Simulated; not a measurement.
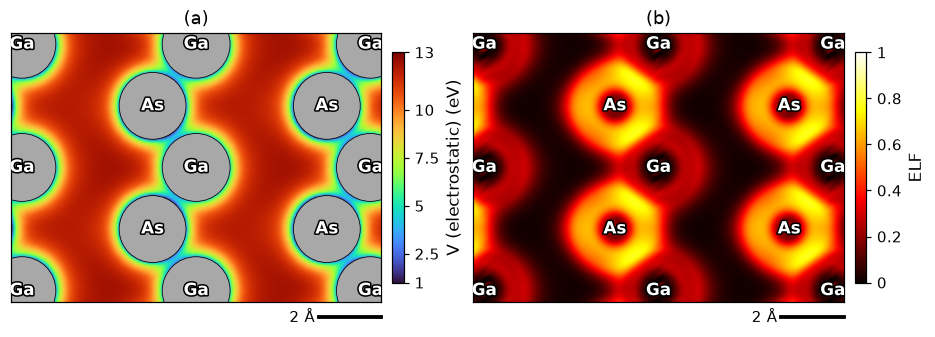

The picture shows: GaAs. (a) electrostatic potential energy of an electron; (b) ELF on the (110) plane of the conventional cell. Grey discs cover the atomic cores in the potential map.

Space group F-43m; a structure from a database of computed crystals, not necessarily the ambient phase.

Theory: DFT LDA, scalar-relativistic, plane waves, PAW.

Question: Read the bonding off the picture.

Answer: Atoms in the plane: Ga and As.
Ga–As (2.43 Å): the ELF peaks at about 0.75 between the atoms; localised, covalent bonding.
The features right at Ga lie inside the PAW spheres, where the map follows smoothed inner orbitals and isn't to be read closely.
Outside the cores the potential energy rises away from the atoms and is highest about 2.4 Å from the nearest atoms; its zero is arbitrary.

Timing: the LDA cell relaxation behind this (2 atoms in its input) took 16 s of wall time on 4 threads of Intel Xeon at 2.1 GHz (Emerald Rapids), with a peak memory of 0.46 GiB. The host was shared, so the time is rough. The program was a development build.
